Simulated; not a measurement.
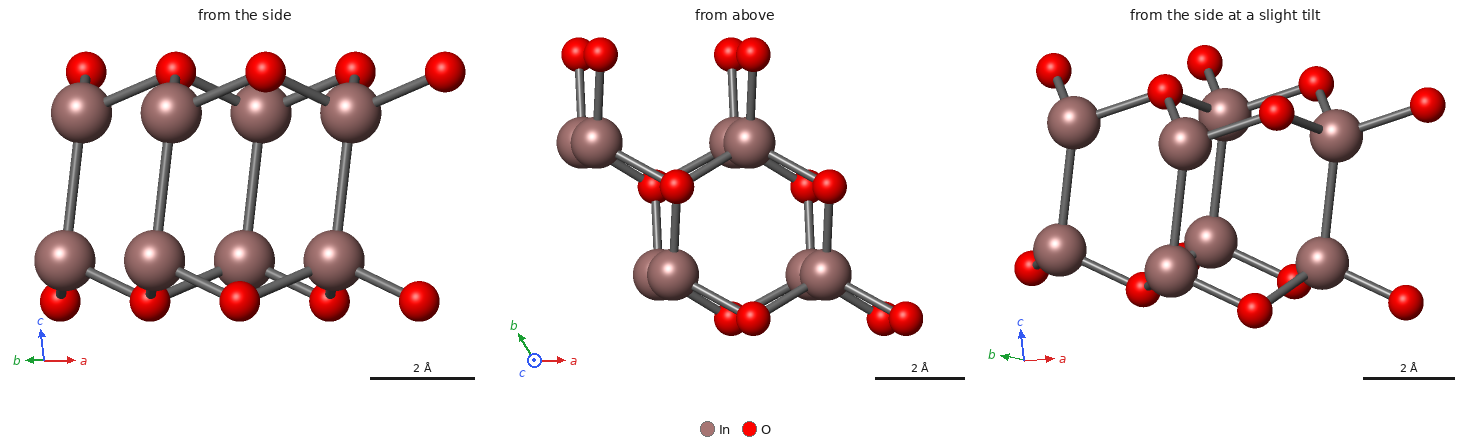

A ball-and-stick picture of a periodic slab, seen from the side, from above and from the side at a slight tilt. The surface normal points up in side views; the vacuum is left out. 2×2 cells are drawn in the plane, with atoms at the edges repeated.

The cell holds 2 In, 2 O.

> Which elements lie outermost on each side?

The top face ends in O, the bottom face in O. The two faces are alike.

> How far does the slab extend along the normal?

About 4.4 Å from the lowest to the highest atom.

> Give the sequence of planes from the top.

Four planes: O / In / In / O.

> What bonds hold it together?

Each In atom has three O and one In in a distorted tetrahedral arrangement (about 2.1 to 2.2 Å to O, 2.9 Å to In) around it. The O atoms are each bonded to three In in a trigonal pyramidal arrangement at about 2.1 to 2.2 Å. The bonds build InO layers parallel to the surface.

Provenance: a structure listed in the Materials Project. The cell was then strained or its atoms displaced on purpose. It went into a calculation with the program.

At this level of theory the run's own cell isn't at rest (forces up to 0.8 eV/Å), so its distances can differ from those at equilibrium, the more so the softer the solid.

Time and hardware: the PBEsol single point behind this (4 atoms in its input) took 31 s (wall time) on one thread of Intel Xeon Platinum 8259CL (Skylake/Cascade Lake), with a peak memory of 0.58 GiB. Launch command: `dft run input.yaml --threads 1 --pin off --max-ram 2560MiB --backend cpu --events-out ev --progress --plain --runs-dir out`. The host was shared, so the time is rough. The program was a development build.
